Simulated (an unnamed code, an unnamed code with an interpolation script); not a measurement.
# TlGaTe2 (I4/mcm): what limits a Wannier interpolation of GW

How do the Wannier model and the GW settings move the interpolated bands of TlGaTe2 (I4/mcm)?

Calculated with the unnamed code; maximally localised Wannier functions, LDA, plane waves, PAW; PAW set soft_1.

### Step 1. The starting structure

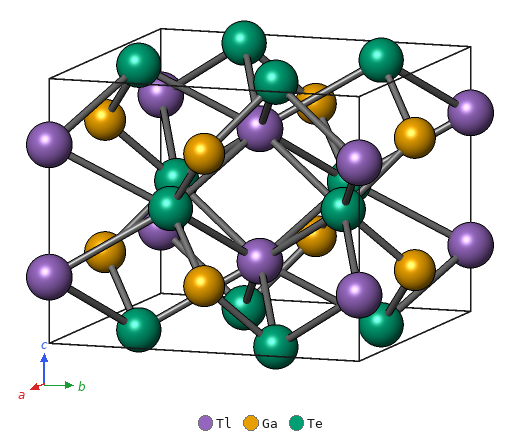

The starting structure, seen slightly off an axis (thallium purple, gallium orange, tellurium teal). This picture shows the conventional cell, with its axes. Some periodic images of atoms are drawn too.

The cell and positions come from the Crystallography Open Database and are kept as given unless a step says otherwise. Spin-orbit coupling is left out unless a step names it.

### Step 2. Wannier model on 8×8×8

Localised functions give a small Hamiltonian that interpolates between mesh points at no cost.

input.yaml

```yaml
crystal:
  lattice:
    - [-4.2145, 4.2145, 3.4325]
    - [4.2145, -4.2145, 3.4325]
    - [4.2145, 4.2145, -3.4325]
  atoms:
    - { symbol: Tl, position: [0.25, 0.25, 0.0] }
    - { symbol: Tl, position: [0.75, 0.75, 0.0] }
    - { symbol: Ga, position: [0.75, 0.25, 0.5] }
    - { symbol: Ga, position: [0.25, 0.75, 0.5] }
    - { symbol: Te, position: [0.67, 0.17, 0.84] }
    - { symbol: Te, position: [0.17, 0.33, 0.5] }
    - { symbol: Te, position: [0.33, 0.83, 0.16] }
    - { symbol: Te, position: [0.83, 0.67, 0.5] }
kpoints:
  mp_grid: { grid: [4, 4, 4] }
hamiltonian:
  xc: lda
  pseudopotentials: { kind: paw, paw: { folder: soft_1 }, xc_functional: pbe }
scf:
  occupations: { method: fixed }
  n_extra_bands: 129
output:
  wannier:
    kmesh: [8, 8, 8]
    projections:
      - { species: Ga, l: s, shell: 4 }
      - { species: Ga, l: p, shell: 4 }
      - { species: Te, l: p, shell: 5 }
      - { species: Tl, l: s, shell: 6 }
      - { species: Tl, l: p, shell: 6 }
    minimise: true
    write_hr: true
    seedname: w
    conv_tol: 1.0e-06
    max_iter: 20000
    stability_check: false
    disentanglement:
      window: [0.69, 16.18]
      frozen_window: [0.69, 11.12]
      conv_tol: 1.0e-08
```

On the command line:

```console
dft run input.yaml --threads 2 --pin off --max-ram 92160MiB --backend cuda --events-out ev --progress --plain --runs-dir out --devices 1 --max-vram 13GiB
```

Numbers of over 12 decimals in the logs are rounded to 6 here.

Log:

```text
scf.n_extra_bands = 129 over 58 filled bands (N_el = 116.0): the run solves 187 bands
GPUs: using 1 of 1 available (devices: 1).
Engine: dft, x86_64-unknown-linux-gnu
Pseudopotentials: kind: paw
Pseudopotential: Tl, paw, valence charge 13, recommended cutoff 420 eV (normal), soft_1/Tl.paw
Pseudopotential: Ga, paw, valence charge 13, recommended cutoff 420 eV (normal), soft_1/Ga.paw
Pseudopotential: Te, paw, valence charge 16, recommended cutoff 420 eV (normal), soft_1/Te.paw
Functional definition: SPW92
  exchange = slater_x
  correlation = pw_c
device memory: the entry about to start is reckoned to put 4.1 GiB on a device that reports 63.4 GiB free (of which the cap on the GPU budget leaves the run 13.0 GiB)
GPU FFT provider: cuFFT
GPU libraries: cuBLAS 13.8.2, cuFFT 12.4.0, cuSOLVER 12.3.4
Crystal: 8 atoms, lattice volume = 243.872 Å³
Basis set: ecut = 420 eV, 4723 PW (Γ)
Bands: 187, of which v1, the nominal top of the filled ones, is band 58 counted from 1 (57 counted from 0)
Symmetry: 16 space group operations
Space group: I4/mcm (ITA 140), of the structure as read, at distance tolerance 6.2e-5 Å
k-points: 13 of 64
Non-local potential: Tl, projectors of the file, l = 0: 2, l = 1: 2, l = 2: 2, l = 3: 1
Non-local potential: Ga, projectors of the file, l = 0: 2, l = 1: 2, l = 2: 3, l = 3: 1
Non-local potential: Te, projectors of the file, l = 0: 2, l = 1: 2, l = 2: 2, l = 3: 1
PAW form: soft (Blöchl's): semilocal exchange-correlation on the pseudo side does not see the compensation charge
PAW frozen core: Tl, regenerated for the run's functional, and the local potential with it (the file was generated under x = pbe(κ = 0.804, μ = 0.219515), c = pbe(β = 0.066725))
PAW frozen core: Ga, regenerated for the run's functional, and the local potential with it (the file was generated under x = pbe(κ = 0.804, μ = 0.219515), c = pbe(β = 0.066725))
PAW frozen core: Te, regenerated for the run's functional, and the local potential with it (the file was generated under x = pbe(κ = 0.804, μ = 0.219515), c = pbe(β = 0.066725))
PAW one-centre angular grid: Tl, 590 points (default); XC on 64 Gauss nodes
PAW one-centre angular grid: Ga, 590 points (default); XC on 64 Gauss nodes
PAW one-centre angular grid: Te, 590 points (default); XC on 64 Gauss nodes
Initial density: superposition of atomic densities (chi_scale 0.1, normalization cell, long waves kept (reshape's long-wave potential 0.03 eV rms))
Initial wavefunctions: pseudopotential atomic-orbital guess
GPU buffer pool allocated for 110592 grid points (all kernels)
GPU transforms: local potential and band sums: pruned to the plane-wave sphere, on 45×45×45
Functional: x = slater, c = lda
[...]
SCF iter   4: F=—  HF=-57021.837915 eV  |F-HF|=—  |Δ(HF+E_count)|=   1.38e-3  Δρ=4.70e-4  dr2=3.97e-4  ethr=1.49e-5  ⟨swp⟩=2.2  Hψ=1362  notcnv=0  defer=1651
SCF iter   5: F=—  HF=-57021.837125 eV  |F-HF|=—  |Δ(HF+E_count)|=   7.90e-4  Δρ=2.23e-4  dr2=9.26e-5  ethr=3.42e-7  ⟨swp⟩=2.0  Hψ=1357  notcnv=0  defer=1649
SCF iter   6: F=—  HF=-57021.837584 eV  |F-HF|=—  |Δ(HF+E_count)|=   4.59e-4  Δρ=6.55e-5  dr2=7.60e-6  ethr=7.98e-8  ⟨swp⟩=2.0  Hψ=1903  notcnv=0  defer=1605
SCF iter   7: F=—  HF=-57021.837584 eV  |F-HF|=—  |Δ(HF+E_count)|=   7.27e-8  Δρ=1.74e-5  dr2=1.05e-6  ethr=6.55e-9  ⟨swp⟩=2.1  Hψ=1580  notcnv=0  defer=1605
SCF iter   8: F=-57021.837584 eV  HF=-57021.837584 eV  |F-HF|=3.81e-9  |Δ(HF+E_count)|=   3.60e-8  Δρ=3.32e-6  dr2=2.42e-8  ethr=8.62e-11  ⟨swp⟩=15.4  Hψ=26358  notcnv=0
SCF 1 converged in 8 iterations: F = -57021.837584 eV  dr2 = 2.42e-8
[...]
device memory: the entry about to start is reckoned to put 4.5 GiB (of the 4.7 GiB reckoned in all, the device holds 0.2 GiB already) on a device that reports 62.4 GiB free (of which the cap on the GPU budget leaves the run 12.8 GiB)
NSCF: frozen V_eff on 13 k-points
[...]
device memory: the entry about to start is reckoned to put 4.0 GiB on a device that reports 57.9 GiB free (of which the cap on the GPU budget leaves the run 13.0 GiB)
NSCF: frozen V_eff on 63 k-points
the Wannier pass solved 63 of the 512 points of its mesh, and has the states at the others by symmetry: states obtained by the crystal's operations at points that were solved too leave a residual of 4.95e-13 eV (read by the count's bands and the next), within 6.67e-6 eV
SCF converged after 8 iterations
Free energy (F): -57021.837584 eV
Harris-Foulkes:  -57021.837584 eV  (|F-HF|=3.81e-9)
Internal energy: -57021.837584 eV  (E = F + TS)
E sigma→0 (E₀):  -57021.837584 eV
Fermi energy:    7.896086 eV
--- Per-component energies (eV) ---
  E_band       = -1224.989175
  E_kinetic    = 1447.767177
  E_local      = -11726.205749  (includes V_loc(G=0)·N_el)
  E_nonlocal   = 741.372495
  E_hartree    = 5989.039949
  E_xc         = -983.184510
  E_vxc        = -770.788789  (∫ρ·V_xc dr)
  E_paw        = -41680.164318  (= ΣΔE_a)
  E_vpaw       = -2895.214509  (= ΣTr[D̂ρ^β])
  E_aug_tail   = -0.000247  (compensation charges beyond the density's cutoff)
  E_ewald      = -10816.351031
  E_core_change = 5.888649  (= ΣΔE_core)
  E_smearing   = -0.000000  (= −TS)
  E_closure    = -0.000000  (closes the sum)
  Σ components = -57021.837584   (vs F -57021.837584, Δ=0.00e0)
--- Band table (eV; the first three rows and the last of 13) ---
  k-point 0: bands = [... 54 lower, 6.8892, 6.8892, 7.0821, 7.2511, 10.1631, 10.6693, 10.8143, 11.0213, ... 125 higher]
  k-point 1: bands = [... 54 lower, 6.2273, 7.0345, 7.1770, 7.4819, 9.5449, 9.5864, 9.9747, 10.9529, ... 125 higher]
  k-point 2: bands = [... 54 lower, 6.3001, 7.0340, 7.0539, 7.0705, 8.9360, 9.1447, 9.8021, 9.9999, ... 125 higher]
  k-point 12: bands = [... 54 lower, 6.4768, 6.4768, 7.4424, 7.8961, 8.2640, 9.1932, 10.6162, 10.6424, ... 125 higher]
Wannier search: line search 1 of at most 20000: gauge-dependent spread (as the search counts it) 20.8683057 Å², largest recent change 1.2e0 Å² against conv_tol 1.0e-6 Å², 0 stops escaped
```

Elapsed: 70 s, on 1 × NVIDIA H100 80GB HBM3 (shared by 6 runs) with 2 threads of AMD EPYC 7R13 (Zen 3), shared host; peak memory 4.5 GiB.

The column dr2 measures how far the density is from self-consistency, as an energy; F and HF (Harris–Foulkes) agree once it is small.

This step gave:

```
gauge-invariant spread     : 88.75 Å²
diagonal spread            : 0.04523 Å²
off-diagonal spread        : 18.43 Å²
total spread               : 107.2 Å²
least projectability       : 0.2193
localisation steps         : 47
disentanglement steps      : 118
r.m.s. interpolation error : 6.84e-4 eV
r.m.s. error near the gap  : 8.86e-4 eV
```

Near the gap the model misses directly solved bands by 0.9 meV r.m.s. and by 7 meV at most in the window tested. This tests the starting bands, not the corrections carried with them.

### Step 3. Wannier model on 4×4×4

input.yaml: that of step 2 with these lines changed.

```diff
@@ -24,3 +24,3 @@
   wannier:
-    kmesh: [8, 8, 8]
+    kmesh: [4, 4, 4]
     projections:
```

Log:

```text
[...]
GPUs: using 1 of 1 available (devices: 1).
[...]
GPU FFT provider: cuFFT
GPU libraries: cuBLAS 13.8.2, cuFFT 12.4.0, cuSOLVER 12.3.4
Crystal: 8 atoms, lattice volume = 243.872 Å³
Basis set: ecut = 420 eV, 4723 PW (Γ)
Bands: 187, of which v1, the nominal top of the filled ones, is band 58 counted from 1 (57 counted from 0)
Symmetry: 16 space group operations
[...]
k-points: 13 of 64
[...]
GPU buffer pool allocated for 110592 grid points (all kernels)
[...]
SCF iter   1: F=—  HF=-57022.296685 eV  |F-HF|=—  |Δ(HF+E_count)|=         —  Δρ=2.32e-2  dr2=1.37e0  ethr=3.10e-3  ⟨swp⟩=4.9  Hψ=8762  notcnv=0  defer=1647
[...]
SCF iter   8: F=-57021.837584 eV  HF=-57021.837584 eV  |F-HF|=3.81e-9  |Δ(HF+E_count)|=   3.60e-8  Δρ=3.32e-6  dr2=2.42e-8  ethr=8.62e-11  ⟨swp⟩=15.4  Hψ=26358  notcnv=0
SCF 1 converged in 8 iterations: F = -57021.837584 eV  dr2 = 2.42e-8
[...]
NSCF: frozen V_eff on 13 k-points
[...]
SCF converged after 8 iterations
Free energy (F): -57021.837584 eV
[...]
Internal energy: -57021.837584 eV  (E = F + TS)
E sigma→0 (E₀):  -57021.837584 eV
Fermi energy:    7.896086 eV
[...]
--- Band table (eV; the first three rows and the last of 13) ---
  k-point 0: bands = [... 54 lower, 6.8892, 6.8892, 7.0821, 7.2511, 10.1631, 10.6693, 10.8143, 11.0213, ... 125 higher]
  k-point 1: bands = [... 54 lower, 6.2273, 7.0345, 7.1770, 7.4819, 9.5449, 9.5864, 9.9747, 10.9529, ... 125 higher]
  k-point 2: bands = [... 54 lower, 6.3001, 7.0340, 7.0539, 7.0705, 8.9360, 9.1447, 9.8021, 9.9999, ... 125 higher]
  k-point 12: bands = [... 54 lower, 6.4768, 6.4768, 7.4424, 7.8961, 8.2640, 9.1932, 10.6162, 10.6424, ... 125 higher]
[...]
```

Run time: 17 s. Hardware: 1 × NVIDIA H100 80GB HBM3 (shared by 6 runs) with 2 threads; peak memory 1.4 GiB; 14 s of CPU time.

This step gave:

```yaml
gauge_invariant_spread: 76.88 Å²
diagonal_spread: 0.04079 Å²
off_diagonal_spread: 19.38 Å²
total_spread: 96.30 Å²
least_projectability: 0.2193
localisation_steps: 23
disentanglement_steps: 44
r_m_s_interpolation_error: 0.01031 eV
r_m_s_error_near_the_gap: 0.01310 eV
```

Near the gap the model misses directly solved bands by 13.1 meV r.m.s. and by 68 meV at most in the window tested. This tests the starting bands, not the corrections carried with them.

Frozen up to 3.23 eV; above it the model need not follow the bands. Electronic bands along the path, in eV, zero at the valence-band top; v1 is the highest filled band, c1 the lowest empty one:

| point | v4 | v3 | v2 | v1 | c1 | c2 | c3 | c4 |
| --- | --- | --- | --- | --- | --- | --- | --- | --- |
| Γ | -1.01 | -1.01 | -0.81 | -0.65 | 2.27 | 2.77 | 2.92 | 3.13 |
| X | -1.60 | -0.86 | -0.84 | -0.83 | 1.04 | 1.25 | 1.91 | 2.10 |
| M | -1.42 | -1.42 | -0.45 | 0.00 | 0.37 | 1.30 | 2.72 | 2.75 |
| Γ | -1.01 | -1.01 | -0.81 | -0.65 | 2.27 | 2.77 | 2.92 | 3.13 |
| Z | -1.27 | -1.27 | -0.48 | -0.02 | 0.35 | 1.74 | 1.87 | 2.00 |
| jump to Z0 | -1.27 | -1.27 | -0.48 | -0.02 | 0.35 | 1.74 | 1.87 | 2.00 |
| M | -1.42 | -1.42 | -0.45 | 0.00 | 0.37 | 1.30 | 2.72 | 2.75 |
| jump to X | -1.60 | -0.86 | -0.84 | -0.83 | 1.04 | 1.25 | 1.91 | 2.10 |
| P | -1.35 | -1.35 | -0.87 | -0.87 | 1.18 | 1.18 | 3.27 | 3.27 |
| N | -1.15 | -1.15 | -0.95 | -0.95 | 1.32 | 1.32 | 2.67 | 2.67 |
| Γ | -1.01 | -1.01 | -0.81 | -0.65 | 2.27 | 2.77 | 2.92 | 3.13 |

The same for Kohn-Sham, solved directly:

| point | v4 | v3 | v2 | v1 | c1 | c2 | c3 | c4 |
| --- | --- | --- | --- | --- | --- | --- | --- | --- |
| Γ | -1.01 | -1.01 | -0.81 | -0.65 | 2.27 | 2.77 | 2.92 | 3.13 |
| X | -1.60 | -0.86 | -0.84 | -0.83 | 1.04 | 1.25 | 1.91 | 2.10 |
| M | -1.42 | -1.42 | -0.45 | 0.00 | 0.37 | 1.30 | 2.72 | 2.75 |
| Γ | -1.01 | -1.01 | -0.81 | -0.65 | 2.27 | 2.77 | 2.92 | 3.13 |
| Z | -1.28 | -1.28 | -0.48 | -0.02 | 0.36 | 1.76 | 1.93 | 1.96 |
| Z0 | -1.28 | -1.28 | -0.48 | -0.02 | 0.36 | 1.76 | 1.93 | 1.96 |
| M | -1.42 | -1.42 | -0.45 | 0.00 | 0.37 | 1.30 | 2.72 | 2.75 |
| X | -1.60 | -0.86 | -0.84 | -0.83 | 1.04 | 1.25 | 1.91 | 2.10 |
| P | -1.35 | -1.35 | -0.87 | -0.87 | 1.18 | 1.18 | 3.26 | 3.26 |
| N | -1.15 | -1.15 | -0.95 | -0.95 | 1.32 | 1.32 | 2.67 | 2.67 |
| Γ | -1.01 | -1.01 | -0.81 | -0.65 | 2.27 | 2.77 | 2.92 | 3.13 |

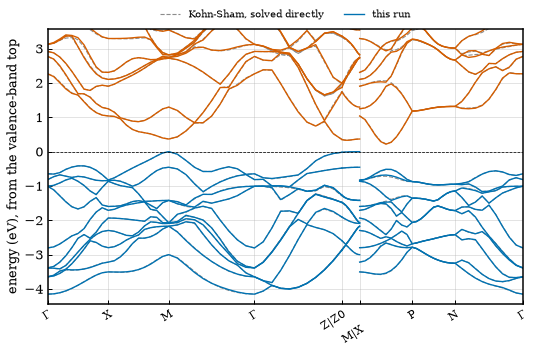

Electronic bands along the path; lines of filled and empty bands in two colours; dashed: Kohn-Sham, solved directly.

### Step 4. A faulty Wannier input

input.yaml: that of step 3 with these lines changed.

```diff
@@ -38,4 +38,4 @@
     disentanglement:
-      window: [0.69, 16.18]
-      frozen_window: [0.69, 11.12]
+      window: [0.69, 8.12]
+      frozen_window: [0.69, 7.92]
       conv_tol: 1.0e-08
```

Log:

```text
scf.n_extra_bands = 129 over 58 filled bands (N_el = 116.0): the run solves 187 bands
GPUs: using 1 of 1 available (devices: 1).
Engine: dft, x86_64-unknown-linux-gnu
Pseudopotentials: kind: paw
Pseudopotential: Tl, paw, valence charge 13, recommended cutoff 420 eV (normal), soft_1/Tl.paw
Pseudopotential: Ga, paw, valence charge 13, recommended cutoff 420 eV (normal), soft_1/Ga.paw
Pseudopotential: Te, paw, valence charge 16, recommended cutoff 420 eV (normal), soft_1/Te.paw
Functional definition: SPW92
  exchange = slater_x
  correlation = pw_c
device memory: the entry about to start is reckoned to put 4.1 GiB on a device that reports 58.6 GiB free (of which the cap on the GPU budget leaves the run 13.0 GiB)
GPU FFT provider: cuFFT
GPU libraries: cuBLAS 13.8.2, cuFFT 12.4.0, cuSOLVER 12.3.4
Crystal: 8 atoms, lattice volume = 243.872 Å³
Basis set: ecut = 420 eV, 4723 PW (Γ)
Bands: 187, of which v1, the nominal top of the filled ones, is band 58 counted from 1 (57 counted from 0)
Symmetry: 16 space group operations
Space group: I4/mcm (ITA 140), of the structure as read, at distance tolerance 6.2e-5 Å
k-points: 13 of 64
Non-local potential: Tl, projectors of the file, l = 0: 2, l = 1: 2, l = 2: 2, l = 3: 1
Non-local potential: Ga, projectors of the file, l = 0: 2, l = 1: 2, l = 2: 3, l = 3: 1
Non-local potential: Te, projectors of the file, l = 0: 2, l = 1: 2, l = 2: 2, l = 3: 1
PAW form: soft (Blöchl's): semilocal exchange-correlation on the pseudo side does not see the compensation charge
[...]
NSCF: frozen V_eff on 13 k-points
[...]
device memory: the entry about to start is reckoned to put 3.2 GiB on a device that reports 57.3 GiB free (of which the cap on the GPU budget leaves the run 13.0 GiB)
NSCF: frozen V_eff on 17 k-points
the Wannier pass solved 17 of the 64 points of its mesh, and has the states at the others by symmetry: states obtained by the crystal's operations at points that were solved too leave a residual of 5.16e-13 eV (read by the count's bands and the next), within 8.33e-6 eV
SCF converged after 8 iterations
Free energy (F): -57021.837584 eV
Harris-Foulkes:  -57021.837584 eV  (|F-HF|=3.81e-9)
Internal energy: -57021.837584 eV  (E = F + TS)
E sigma→0 (E₀):  -57021.837584 eV
Fermi energy:    7.896086 eV
--- Per-component energies (eV) ---
  E_band       = -1224.989175
  E_kinetic    = 1447.767177
  E_local      = -11726.205749  (includes V_loc(G=0)·N_el)
  E_nonlocal   = 741.372495
  E_hartree    = 5989.039949
  E_xc         = -983.184510
  E_vxc        = -770.788789  (∫ρ·V_xc dr)
  E_paw        = -41680.164318  (= ΣΔE_a)
  E_vpaw       = -2895.214509  (= ΣTr[D̂ρ^β])
  E_aug_tail   = -0.000247  (compensation charges beyond the density's cutoff)
  E_ewald      = -10816.351031
  E_core_change = 5.888649  (= ΣΔE_core)
  E_smearing   = -0.000000  (= −TS)
  E_closure    = -0.000000  (closes the sum)
  Σ components = -57021.837584   (vs F -57021.837584, Δ=0.00e0)
--- Band table (eV; the first three rows and the last of 13) ---
  k-point 0: bands = [... 54 lower, 6.8892, 6.8892, 7.0821, 7.2511, 10.1631, 10.6693, 10.8143, 11.0213, ... 125 higher]
  k-point 1: bands = [... 54 lower, 6.2273, 7.0345, 7.1770, 7.4819, 9.5449, 9.5864, 9.9747, 10.9529, ... 125 higher]
  k-point 2: bands = [... 54 lower, 6.3001, 7.0340, 7.0539, 7.0705, 8.9360, 9.1447, 9.8021, 9.9999, ... 125 higher]
  k-point 12: bands = [... 54 lower, 6.4768, 6.4768, 7.4424, 7.8961, 8.2640, 9.1932, 10.6162, 10.6424, ... 125 higher]
```

Run time: 17 s. Hardware: 1 × NVIDIA H100 80GB HBM3 (shared by 6 runs) with 2 threads; peak memory 1.4 GiB.

The self-consistent loop converged; the step after it was not made. The program's words: output.wannier: at mesh point 0 (counted from 0) output.wannier.disentanglement.window holds 14 states for 28 functions, beside 0 of inner shells that are left out. Raise the window's top, and output.wannier.disentanglement.top_band where it is typed. No Wannier file is written

The fault put into this input: an outer window with too few states.

### Step 5. G0W0: 4×4×4 mesh, 1017 empty bands, screening to 150 eV, PAW set soft_1 files

G0W0 replaces the xc potential by the self-energy, built once from these orbitals. Only a window of levels is corrected, while the sums run over the empty bands that the input names.

This step: G0W0 on LDA, plane waves, PAW; PAW set soft_1.

input.yaml, the sections that differ from step 4:

```yaml
scf:
  occupations: { method: fixed }
gw:
  n_empty_bands: 1017
  ecut_chi: 150.0
  qp_bands: [v14, c7]
  screening: { model: contour_deformation }
# crystal, kpoints, hamiltonian: as in step 4
# output: removed
```

Log:

```text
GPUs: using 1 of 1 available (devices: 1).
[...]
GPU FFT provider: cuFFT
GPU libraries: cuBLAS 13.8.2, cuFFT 12.4.0, cuSOLVER 12.3.4
Crystal: 8 atoms, lattice volume = 243.872 Å³
Basis set: ecut = 420 eV, 4723 PW (Γ)
Bands: 70, of which v1, the nominal top of the filled ones, is band 58 counted from 1 (57 counted from 0)
Symmetry: 16 space group operations
[...]
k-points: 13 of 64
[...]
0    52      4.5102   -14.5414     2.4920   -11.7211  0.7008     4.1791     4.1819  root
[...]
12    62     10.6425    -7.3296    -3.9434   -11.5203  0.7614    10.8909    10.8898  root
    12    63     10.6425    -7.3296    -3.9434   -11.5203  0.7614    10.8909    10.8898  root
    12    64     10.7159    -8.2637    -3.8657   -12.4038  0.7662    10.9921    10.9903  root
    12    65     10.7159    -8.2637    -3.8657   -12.4038  0.7662    10.9921    10.9903  root
[key lines of the parts left out:]
SCF converged after 9 iterations
Free energy (F): -57021.837584 eV
Fermi energy:    7.896113 eV
```

Run time: 6.3 min. Hardware: 1 × NVIDIA H100 80GB HBM3 (shared by 6 runs) with 2 threads; peak memory 3.4 GiB.

The G0W0 gap on the mesh is 0.958 eV.

(Continued in part 2 of 2.)

[Paths, hosts, dates, memory and timing lines, banners, echoed tables and standing remarks are left out of the program output.]

[Logs are printed without paths, hosts, clocks, repeated set-up lines and the standing remarks that a program may print on its own settings, such as how far it seeks lower states.]

[Runs of the session that timed out or met a known fault of the program may be left out.]

[Hosts, paths, dates, database ids (printed as entryN), source tags and the programs' standing remarks are cut or masked in the printed files.]
